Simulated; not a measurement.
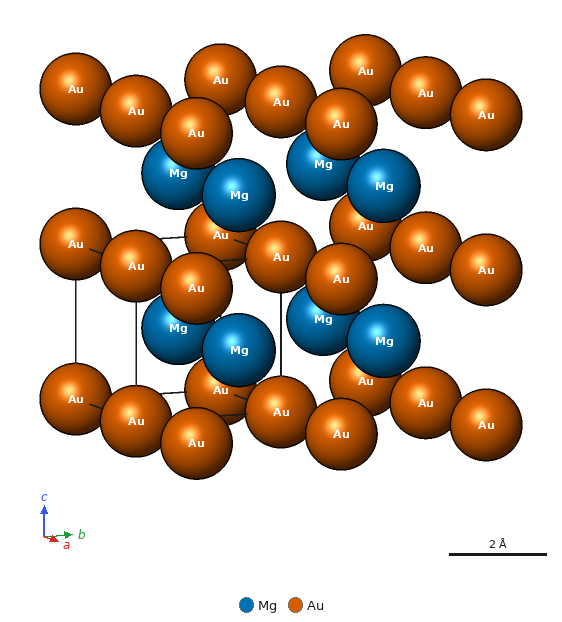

**Figure 1.** The structure (spheres-only view of the cell of the calculation, repeated 2 × 2 × 2, seen slightly off an axis). An atom can appear more than once, as a periodic image.

**Single-point calculation of MgAu**

System: MgAu (2 atoms in the cell).
Method: DFT, revPBE, plane waves, PAW, no spin polarisation.

The structure derives from an entry of the Crystallography Open Database.

**Output**
```
Engine: dft, x86_64-unknown-linux-gnu
Pseudopotentials: kind: paw
Pseudopotential: Mg, paw, valence charge 10, recommended cutoff 420 eV (normal), Mg.paw
Pseudopotential: Au, paw, valence charge 19, recommended cutoff 420 eV (normal), Au.paw
Functional definition: revPBE
  parameter kappa = 1.245
  parameter beta = 0.06672455060314922
  exchange = pbe_x(kappa = kappa, mu = beta*pi^2/3)
  correlation = pbe_c(beta = beta)
Crystal: 2 atoms, lattice volume = 34.614 Å³
Basis set: ecut = 500 eV, 895 PW (Γ), exchange–correlation on 72×72×72 points (27 copies of the dense FFT grid, shifted against one another)
Bands: 19, of which v1, the nominal top of the filled ones, is band 15 counted from 1 (14 counted from 0)
Symmetry: 48 space group operations
Space group: Pm-3m (ITA 221), of the structure as read, at distance tolerance 3.3e-5 Å
k-points: 56 of 1000
Non-local potential: Mg, projectors of the file, l = 0: 3, l = 1: 2, l = 2: 1
Non-local potential: Au, projectors of the file, l = 0: 3, l = 1: 2, l = 2: 2, l = 3: 1
PAW form: soft (Blöchl's): semilocal exchange-correlation on the pseudo side does not see the compensation charge
PAW frozen core: Mg, regenerated for the run's functional, and the local potential with it (the file was generated under x = pbe(κ = 0.804, μ = 0.2195149727645171), c = pbe(β = 0.06672455060314922))
PAW frozen core: Au, regenerated for the run's functional, and the local potential with it (the file was generated under x = pbe(κ = 0.804, μ = 0.2195149727645171), c = pbe(β = 0.06672455060314922))
PAW one-centre angular grid: Mg, 110 points (default); XC on 64 Gauss nodes
PAW one-centre angular grid: Au, 590 points (default); XC on 64 Gauss nodes
Initial density: superposition of atomic densities (neutral atoms: chi_scale 0, normalization atom), corrected by the library's trained network
Initial wavefunctions: pseudopotential atomic-orbital guess
Functional: x = revpbe(κ = 1.245, μ = 0.2195149727645171), c = pbe(β = 0.06672455060314922)
SCF iter   1: F=—  HF=-15086.421259 eV  |F-HF|=—  |Δ(HF+E_count)|=         —  Δρ=3.07e-3  dr2=4.80e-3  ethr=1.77e-3  ⟨swp⟩=5.2  Hψ=4552  notcnv=0
preconditioner: auto → none  [metal: Δε(μ)=0.030 eV  Ē_g=10.995 eV  σ=0.050 eV  W_gap=0.30  n_scr=6 (ndim 8)  ℏωp=22.8 eV  f_vac=0.000  D(μ)=1.02/eV (n_scr^D=6)  sad-step TF]
SCF iter   2: F=—  HF=-15086.421337 eV  |F-HF|=—  |Δ(HF+E_count)|=   7.86e-5  Δρ=1.56e-3  dr2=1.44e-3  ethr=1.66e-5  ⟨swp⟩=2.2  Hψ=1820  notcnv=0
SCF iter   3: F=—  HF=-15086.420970 eV  |F-HF|=—  |Δ(HF+E_count)|=   3.67e-4  Δρ=3.05e-4  dr2=2.16e-5  ethr=4.95e-6  ⟨swp⟩=2.0  Hψ=1349  notcnv=0
SCF iter   4: F=—  HF=-15086.420969 eV  |F-HF|=—  |Δ(HF+E_count)|=   1.39e-6  Δρ=9.81e-5  dr2=4.11e-6  ethr=7.45e-8  ⟨swp⟩=2.0  Hψ=1844  notcnv=0
SCF iter   5: F=—  HF=-15086.420968 eV  |F-HF|=—  |Δ(HF+E_count)|=   7.51e-7  Δρ=4.00e-5  dr2=7.14e-7  ethr=1.42e-8  ⟨swp⟩=3.0  Hψ=1842  notcnv=0
SCF iter   6: F=-15086.420968 eV  HF=-15086.420968 eV  |F-HF|=2.34e-8  |Δ(HF+E_count)|=   8.58e-8  Δρ=9.42e-6  dr2=3.97e-8  ethr=3.45e-10  ⟨swp⟩=3.1  Hψ=4054  notcnv=0
SCF 1 converged in 6 iterations: F = -15086.420968 eV  dr2 = 3.97e-8
  greatest PAW one-centre occupation: 1.000 electrons in one spin orbital (limit 2), on the Mg atom at site 0 (counted from 0), in its partial waves of l = 0
SCF converged after 6 iterations
Free energy (F): -15086.420968 eV
Harris-Foulkes:  -15086.420968 eV  (|F-HF|=2.34e-8)
Internal energy: -15086.419628 eV  (E = F + TS)
E sigma→0 (E₀):  -15086.420298 eV
Entropy (-TS):   -0.001340 eV (-0.670 meV/atom)
Fermi energy:    14.546584 eV
--- Per-component energies (eV) ---
  E_band       = -604.795591
  E_kinetic    = 682.228952
  E_local      = -3455.158546  (includes V_loc(G=0)·N_el)
  E_nonlocal   = 166.295226
  E_hartree    = 1351.747507
  E_xc         = -258.961867
  E_vxc        = -314.841231  (∫ρ·V_xc dr)
  E_paw        = -10009.656480  (= ΣΔE_a)
  E_vpaw       = -386.826471  (= ΣTr[D̂ρ^β])
  E_aug_tail   = 0.000672  (compensation charges beyond the density's cutoff)
  E_ewald      = -3562.862555
  E_core_change = -0.052539  (= ΣΔE_core)
  E_smearing   = -0.001340  (= −TS)
  E_closure    = 0.000000  (closes the sum)
  Σ components = -15086.420968   (vs F -15086.420968, Δ=0.00e0)
--- Forces (eV/Å), atoms counted from 1 ---
  atom   1  Mg     0.00000000    -0.00000000    -0.00000000
  atom   2  Au    -0.00000000    -0.00000000     0.00000000
  max |Σ_I F_I| component: 4.21e-30 eV/Å
--- Stress (GPa, compression-positive) ---
        5.951726       0.000000       0.000000
        0.000000       5.951726       0.000000
        0.000000       0.000000       5.951726
  P = ⅓ Tr σ = 5.9517 GPa (59.517 kbar)
```

The run was set up as follows.

**Input**
```yaml
crystal:
  lattice:
    - [3.2589999065, 0.0, 0.0]
    - [0.0, 3.2589999065, 0.0]
    - [0.0, 0.0, 3.2589999065]
  atoms:
    - { symbol: Mg, position: [0.5, 0.5, 0.5] }
    - { symbol: Au, position: [0.0, 0.0, 0.0] }
basis:
  ecutwfc: 500
  ecutrho_ratio: 4
  xc_grid: 3
kpoints:
  mp_grid: { grid: [10, 10, 10] }
hamiltonian:
  xc: revpbe
scf:
  occupations: { method: gaussian, width: 0.05 }
output:
  forces: true
  stress: true
```

Launch command:
```bash
dft run input.yaml --threads 4 --pin off --max-ram 9216MiB --backend cpu --events-out ev --progress --plain --runs-dir out
```

**Results in brief**

```json
{"quantity": "outcome", "value": "converged"}
{"quantity": "space group (tolerance 0.01 Å)", "value": "Pm-3m (221)"}
{"quantity": "electrons treated", "value": "29"}
{"quantity": "free energy", "value": "−15086.4210 eV"}
{"quantity": "Fermi energy", "value": "14.547 eV"}
{"quantity": "pressure", "value": "5.95 GPa"}
{"quantity": "largest force (length of the vector)", "value": "under 0.001 eV/Å"}
{"quantity": "hardware", "value": "4 threads of Intel Xeon @ 2.90GHz (Ice Lake), 64 GiB of memory available, shared host"}
{"quantity": "wall time", "value": "1 s (CPU time 2.9 s)"}
{"quantity": "peak memory", "value": "0.4 GiB"}
```

Settings chosen away from the usual ones: basis.xc_grid = 3, hamiltonian.xc = "revpbe". Spin–orbit coupling is left out, which matters for Au. The cell is under a pressure of 6.0 GPa at this level, so it is not at its equilibrium volume.
